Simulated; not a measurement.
# Capture of a hole: V_Sr in SrMgF₄

A Sr vacancy (V_Sr) in SrMgF₄ (Cmc2₁), in a supercell of 48 atoms. It takes up a hole and goes from charge −1 to 0, without light: the energy goes into the lattice (PBEsol curves).

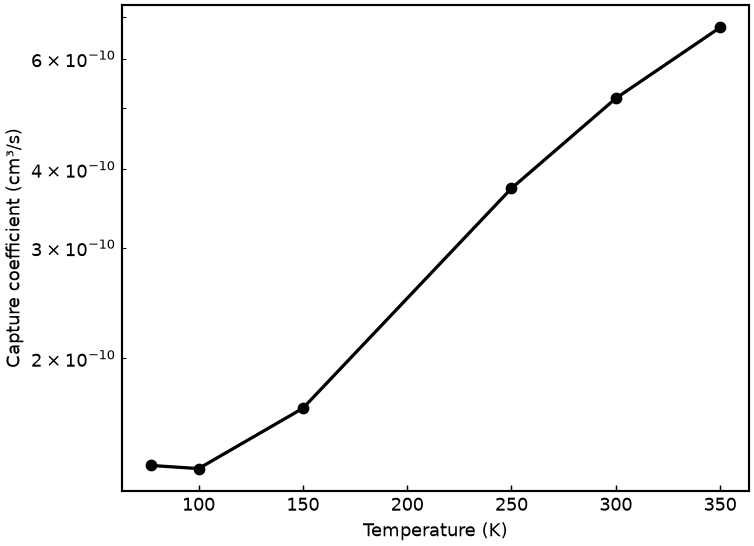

At 300 K the coefficient is 5.2 × 10⁻¹⁰ cm³/s. With 1 × 10¹⁷ such defects per cm³ a free hole would last about 1.9 × 10⁻⁸ s if nothing else caught it; capture with light isn't counted. From 77 to 350 K it changes by a factor of 5.0, upwards, as is usual for capture by vibrations. The rate allows for one effective coordinate of the defect and for a long-range polar vibration of the host, which can carry much of it. In PBEsol each capture sets 0.26 eV free, which goes into vibrations; as the gap is too small there, the true figure may well be larger. Such rates depend exponentially on the curves, so errors of a power of ten or more are common, and a semilocal functional misplaces the level. Whether SrMgF₄ takes this structure at room conditions isn't tested here.

Unless a measurement is named, the values are calculated.

Measured cost of this study's runs, whether or not they are used above, all on 4 threads of Intel Xeon 6975P-C (Granite Rapids), shared host:

| run | level | formula | atoms | charge | k-mesh | cutoff | runs | wall time |
| --- | --- | --- | --- | --- | --- | --- | --- | --- |
| relaxation of atoms | PBEsol | Sr7Mg8F32 | 47 | -2 to 0 | 1×1×1 | 420 eV | 2 | 19 to 44 s each |
| relaxation of atoms | PBEsol, spin-polarised | Sr7Mg8F32 | 47 | -1 to 0 | 1×1×1 | 420 eV | 2 | 60 s to 2.1 min each |
| relaxation of atoms | PBEsol | SrMgF4 | 24 | 0 | 2×1×1 | 420 eV | 1 | 2.7 s |
| SCF, from a saved state | PBEsol | Sr7Mg8F32 | 47 | -2 to 0 | 1×1×1 | 420 eV | 12 | 1.5 to 6.7 s each |
| SCF and fields at the nuclei, from a saved state | PBEsol, spin-polarised | Sr7Mg8F32 | 47 | -1 to 0 | 1×1×1 | 420 eV | 2 | 6.3 to 6.7 s each |
| SCF | PBEsol | SrMgF4 | 24 | 0 | 2×1×1 | 420 eV | 1 | 1.2 s |
| SCF and bands | PBEsol | SrMgF4 | 12 | 0 | 7×7×5 | 420 eV | 2 | 20 to 41 s each |
| SCF, from a saved state | PBEsol, spin-polarised | Sr7Mg8F32 | 47 | -1 to 0 | 1×1×1 | 420 eV to 820 eV | 26 | 2.2 to 28 s each |
| SCF | PBEsol, spin-polarised | Sr7Mg8F32 | 47 | -1 to 0 | 1×1×1 | 820 eV | 2 | 28 to 35 s each |
| SCF and states at listed k-points, from a saved state | PBEsol | SrMgF4 | 12 | 0 | 7×7×5 | 420 eV | 1 | 4.5 s |
| DFPT phonons | PBEsol | SrMgF4 | 12 | 0 | 6×6×4 | 420 eV | 1 | 6.8 min |
| capture-carriers (post-processing) | PBEsol | Sr7Mg8F32 | 47 | 0 | – | – | 1 | 0.75 s |

Each time is that of one step. Some steps read the files of earlier runs, which need not all be listed here.
